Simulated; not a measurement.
**Single-point calculation, with input and output: Al₂Cu**

The run: single-point calculation of Al₂Cu (Pmm2, 3 atoms in the cell). Method and program: DFT PBEsol, scalar-relativistic, plane waves, PAW, PAW set soft_1, no spin polarisation.

The structure derives from a Materials Project entry. Figures and captions count atoms from 1; the log counts them from 0 in places.

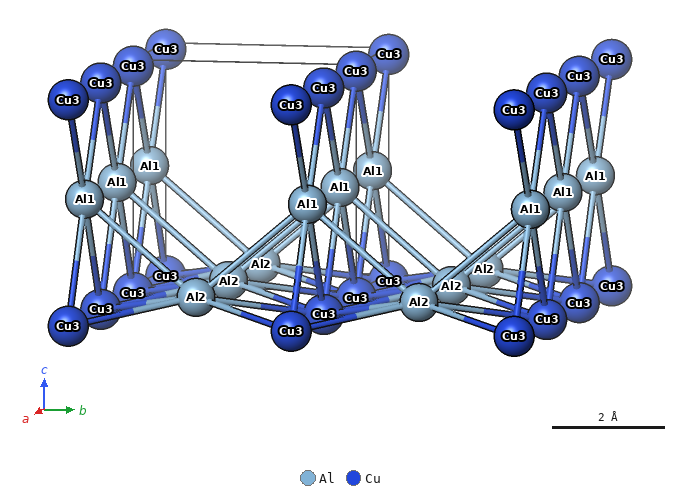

The input geometry (ball-and-stick view of the cell of the calculation, set on other vectors, repeated 3 × 2 × 1, seen slightly off an axis; atoms are numbered from 1 in the order of the input). An atom can appear more than once, as a periodic image.

Results in brief

| quantity | value |
| --- | --- |
| outcome | converged |
| space group (tolerance 0.01 Å) | Pmm2 (25) |
| electrons treated | 25 |
| free energy | −7637.8248 eV |
| Fermi energy | 9.406 eV |
| gap on the k-point mesh | none (metallic) |
| pressure | 1.29 GPa |
| largest force (length of the vector) | 0.764 eV/Å |
| hardware | 2 threads of Arm Neoverse N1, 98 GiB of memory available, shared host |
| wall time | 43 s (CPU time 84 s) |
| peak memory | 0.58 GiB |

Remarks

The program warns: the PAW datasets were made with another functional.

Input
```yaml
crystal:
  lattice:
    - [4.0842078946, 0.0, 0.0]
    - [0.0, 4.0842078946, 0.0]
    - [0.0, 0.0, 2.8458943809]
  atoms:
    - { symbol: Al, position: [0.5049764728, 0.0, 0.5] }
    - { symbol: Al, position: [-0.0726456654, 0.5, 0.5] }
    - { symbol: Cu, position: [0.02873224, 0.0, 0.0] }
basis:
  ecutwfc: 520.0
kpoints:
  mp_grid: { grid: [10, 10, 14] }
hamiltonian:
  xc: pbesol
  pseudopotentials: { kind: paw, paw: { folder: soft_1 } }
scf:
  occupations: { method: gaussian, width: 0.15 }
output:
  forces: true
  stress: true
  eigenvalues: true
  write_density: true
  write_potential: true
  elf: true
  volumetric_format: npy
```

Command:
```bash
dft run input.yaml --threads 2 --pin off --max-ram 4096MiB --backend cpu --events-out ev --progress --plain --runs-dir out
```

Output
```
Warning: [file] the record states the generating functional pbe (its physics header spells it `PBE`), which answers neither for hamiltonian.xc's functional nor for the pbesol family's — results may be inconsistent (PPs are generated against a specific XC)
Warning: [file] the record states the generating functional pbe (its physics header spells it `PBE`), which answers neither for hamiltonian.xc's functional nor for the pbesol family's — results may be inconsistent (PPs are generated against a specific XC)
Engine: dft, aarch64-unknown-linux-gnu
Pseudopotentials: kind: paw
Pseudopotential: Al, paw, valence charge 3, recommended cutoff 420 eV (normal), [file]
Pseudopotential: Cu, paw, valence charge 19, recommended cutoff 420 eV (normal), [file]
Functional definition: PBEsol
  exchange = pbesol_x
  correlation = pbesol_c
Crystal: 3 atoms, lattice volume = 47.472 Å³
Basis set: ecut = 520 eV, 1251 PW (Γ), exchange–correlation on 64×64×48 points (8 copies of the dense FFT grid, shifted against one another)
Bands: 17, of which v1, the nominal top of the filled ones, is band 13 counted from 1 (12 counted from 0)
Symmetry: 4 space group operations
Space group: Pmm2 (ITA 25), of the structure as read, at distance tolerance 3.6e-5 Å
k-points: 288 of 1400 (time reversal used)
Non-local potential: Al, projectors of the file, l = 0: 2, l = 1: 2, l = 2: 1
Non-local potential: Cu, projectors of the file, l = 0: 3, l = 1: 2, l = 2: 3, l = 3: 1
PAW form: soft (Blöchl's): semilocal exchange-correlation on the pseudo side does not see the compensation charge
PAW frozen core: Al, regenerated for the run's functional, and the local potential with it (the file was generated under x = pbe(κ = 0.804, μ = 0.2195149727645171), c = pbe(β = 0.06672455060314922))
PAW frozen core: Cu, regenerated for the run's functional, and the local potential with it (the file was generated under x = pbe(κ = 0.804, μ = 0.2195149727645171), c = pbe(β = 0.06672455060314922))
PAW one-centre angular grid: Al, 110 points (default); XC on 64 Gauss nodes
PAW one-centre angular grid: Cu, 590 points (default); XC on 64 Gauss nodes
Initial density: superposition of atomic densities (chi_scale 0.1, normalization cell, long waves kept (reshape's long-wave potential 0.00 eV rms))
Initial wavefunctions: pseudopotential atomic-orbital guess
Functional: x = pbesol(κ = 0.804, μ = 0.12345679012345678), c = pbesol(β = 0.046)
SCF iter   1: F=—  HF=-7641.343751 eV  |F-HF|=—  |Δ(HF+E_count)|=         —  Δρ=3.23e-1  dr2=3.52e1  ethr=3.10e-3  ⟨swp⟩=5.2  Hψ=23787  notcnv=0
preconditioner: auto → Kerker (q_TF=auto, 2.452 Å⁻¹)  [metal: Δε(μ)=0.001 eV  Ē_g=6.900 eV  σ=0.150 eV  W_gap=0.00  n_scr=10 (ndim 8)  ℏωp=22.2 eV  f_vac=0.000  D(μ)=1.30/eV (n_scr^D=10)]
SCF iter   2: F=—  HF=-7638.606419 eV  |F-HF|=—  |Δ(HF+E_count)|=    2.74e0  Δρ=1.17e-1  dr2=5.52e0  ethr=3.10e-3  ⟨swp⟩=2.0  Hψ=12072  notcnv=0  defer=32
SCF iter   3: F=—  HF=-7637.990711 eV  |F-HF|=—  |Δ(HF+E_count)|=   6.16e-1  Δρ=5.18e-2  dr2=1.25e0  ethr=3.10e-3  ⟨swp⟩=2.0  Hψ=8370  notcnv=0  defer=61
SCF iter   4: F=—  HF=-7637.843361 eV  |F-HF|=—  |Δ(HF+E_count)|=   1.47e-1  Δρ=1.39e-2  dr2=1.36e-1  ethr=3.10e-3  ⟨swp⟩=2.5  Hψ=7434  notcnv=0  defer=61
SCF iter   5: F=—  HF=-7637.824217 eV  |F-HF|=—  |Δ(HF+E_count)|=   1.91e-2  Δρ=1.13e-3  dr2=4.33e-4  ethr=5.46e-4  ⟨swp⟩=2.8  Hψ=9740  notcnv=0  defer=60
SCF iter   6: F=—  HF=-7637.824887 eV  |F-HF|=—  |Δ(HF+E_count)|=   6.70e-4  Δρ=4.78e-4  dr2=1.94e-4  ethr=1.73e-6  ⟨swp⟩=2.0  Hψ=8465  notcnv=0  defer=60
SCF iter   7: F=—  HF=-7637.824826 eV  |F-HF|=—  |Δ(HF+E_count)|=   6.10e-5  Δρ=1.48e-4  dr2=1.08e-5  ethr=7.75e-7  ⟨swp⟩=2.0  Hψ=7153  notcnv=0  defer=60
SCF iter   8: F=—  HF=-7637.824812 eV  |F-HF|=—  |Δ(HF+E_count)|=   1.36e-5  Δρ=3.45e-5  dr2=1.09e-6  ethr=4.32e-8  ⟨swp⟩=2.6  Hψ=8385  notcnv=0  defer=60
SCF iter   9: F=—  HF=-7637.824812 eV  |F-HF|=—  |Δ(HF+E_count)|=   5.36e-8  Δρ=1.53e-5  dr2=1.56e-7  ethr=4.36e-9  ⟨swp⟩=1.7  Hψ=5474  notcnv=0  defer=60
SCF iter  10: F=-7637.824812 eV  HF=-7637.824812 eV  |F-HF|=1.48e-8  |Δ(HF+E_count)|=   2.45e-8  Δρ=3.48e-6  dr2=6.39e-9  ethr=4.00e-10  ⟨swp⟩=8.4  Hψ=28289  notcnv=0
the search or the solves at the SCF's close seem to have found levels that the self-consistency loop had missed (the run counts 1). By its estimate they hold under 1e-12 electrons; where the run keeps them, the occupations were computed again with them
SCF 1 converged in 10 iterations: F = -7637.824812 eV  dr2 = 6.39e-9
  greatest PAW one-centre occupation: 1.000 electrons in one spin orbital (limit 2), on the Cu atom at site 2 (counted from 0), in its partial waves of l = 0
```

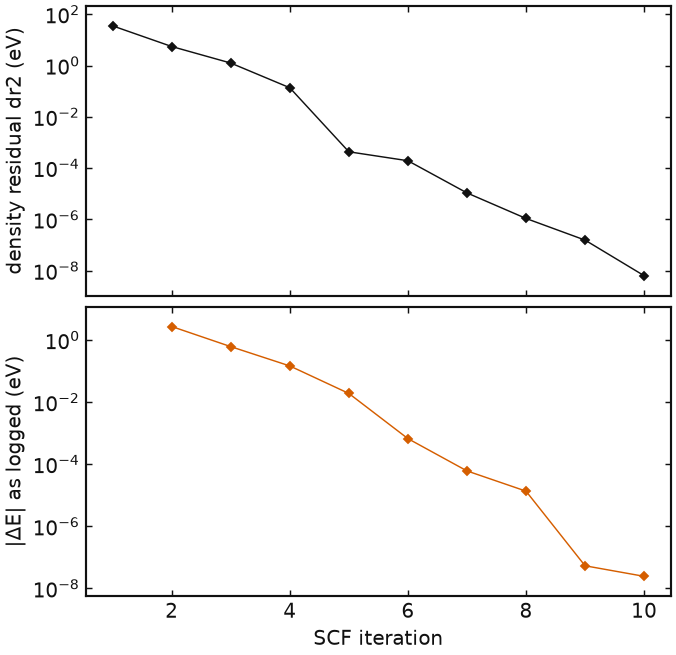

Convergence of the self-consistent field: density residual dr2 and size of the energy change against the SCF iteration. The residual falls at every step.

```
SCF converged after 10 iterations
Free energy (F): -7637.824812 eV
Harris-Foulkes:  -7637.824812 eV  (|F-HF|=1.48e-8)
Internal energy: -7637.813510 eV  (E = F + TS)
E sigma→0 (E₀):  -7637.819161 eV
Entropy (-TS):   -0.011302 eV (-3.767 meV/atom)
Fermi energy:    9.406073 eV
--- Per-component energies (eV) ---
  E_band       = -494.663836
  E_kinetic    = 309.342230
  E_local      = -6602.191997  (includes V_loc(G=0)·N_el)
  E_nonlocal   = 906.345697
  E_hartree    = 2891.044715
  E_xc         = -144.462580
  E_vxc        = -149.010096  (∫ρ·V_xc dr)
  E_paw        = -2689.058038  (= ΣΔE_a)
  E_vpaw       = -741.246356  (= ΣTr[D̂ρ^β])
  E_aug_tail   = 0.000354  (compensation charges beyond the density's cutoff)
  E_ewald      = -2309.078372
  E_core_change = 0.244481  (= ΣΔE_core)
  E_smearing   = -0.011302  (= −TS)
  E_closure    = -0.000000  (closes the sum)
  Σ components = -7637.824812   (vs F -7637.824812, Δ=0.00e0)
--- Forces (eV/Å), atoms counted from 1 ---
  atom   1  Al    -0.08902047     0.00000000     0.00000000
  atom   2  Al     0.76445614     0.00000000     0.00000000
  atom   3  Cu    -0.67544024     0.00000000     0.00000000
  max |Σ_I F_I| component: 4.56e-6 eV/Å
--- Stress (GPa, compression-positive) ---
        2.915538       0.000000       0.000000
        0.000000       1.171748       0.000000
        0.000000       0.000000      -0.215670
  P = ⅓ Tr σ = 1.2905 GPa (12.905 kbar)
--- Band table (eV; the first three rows and the last of 288) ---
  k-point 0: bands = ["-104.2957", "-61.8307", "-61.7920", "-61.7906", "-1.2616", "4.0159", "4.4796", "5.1479", "5.3904", "5.4658", "7.0048", "7.0276", "9.3791", "10.0167", "15.3671", "15.7540", "15.9816"]
  k-point 1: bands = ["-104.2957", "-61.8306", "-61.7928", "-61.7905", "-1.1663", "4.0488", "4.5193", "5.1503", "5.2921", "5.3771", "7.1743", "7.1976", "9.4301", "10.0817", "14.1711", "15.4528", "16.0925"]
  k-point 2: bands = ["-104.2955", "-61.8305", "-61.7950", "-61.7903", "-0.8816", "4.1416", "4.6270", "5.0766", "5.0977", "5.2478", "7.6069", "7.6307", "9.5864", "10.2740", "12.2463", "15.6970", "16.3142"]
  k-point 287: bands = ["-104.2948", "-61.8295", "-61.8075", "-61.7894", "3.7684", "3.9320", "5.0478", "5.2100", "5.5488", "6.0381", "7.0432", "7.3193", "8.1601", "8.6809", "9.3938", "9.9028", "11.6488"]
```

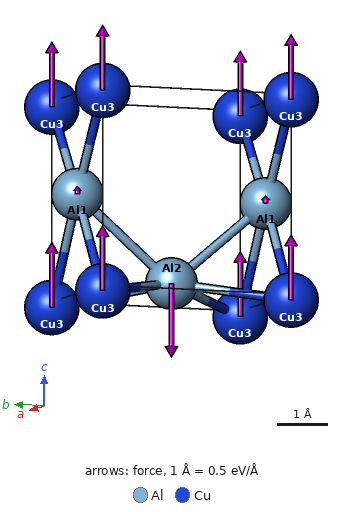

Forces on the atoms as pink arrows (ball-and-stick view of the cell of the calculation, set on other vectors, seen at an oblique angle; atoms are numbered from 1 in the order of the input). The largest act on Al2 (0.76 eV/Å); Cu3 (0.68 eV/Å). The geometry is not a stationary point of this energy.

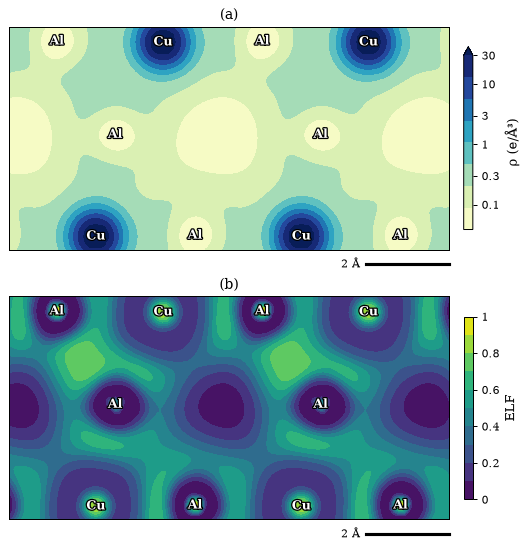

(a) valence electron density; (b) electron localisation function on the (111) plane of the conventional cell. Atoms in the plane: Al and Cu. Al–Cu (2.41 Å): ρ is about 0.35 e/Å³ halfway; the ELF peaks at about 0.65 between the atoms. Al–Al (2.67 Å): the density is about 0.25 e/Å³ at the midpoint; the ELF peaks at about 0.75 between the atoms, which marks a covalent bond. Al–Cu (2.52 Å): ρ at the midpoint is about 0.3 e/Å³; the ELF peaks at about 0.65 between the atoms. Al–Cu (2.57 Å): ρ at the midpoint is about 0.28 e/Å³; the ELF is about 0.45 at the midpoint, which marks nearly free electrons, as in a simple metal. Away from the nuclei the density in this plane falls to 0.04 e/Å³ at its lowest. The strong features right at Cu lie inside the PAW spheres (semicore, d or f shells) and say nothing about bonding. Core electrons are frozen (PAW), so the fields are smoothed inside the atomic spheres.
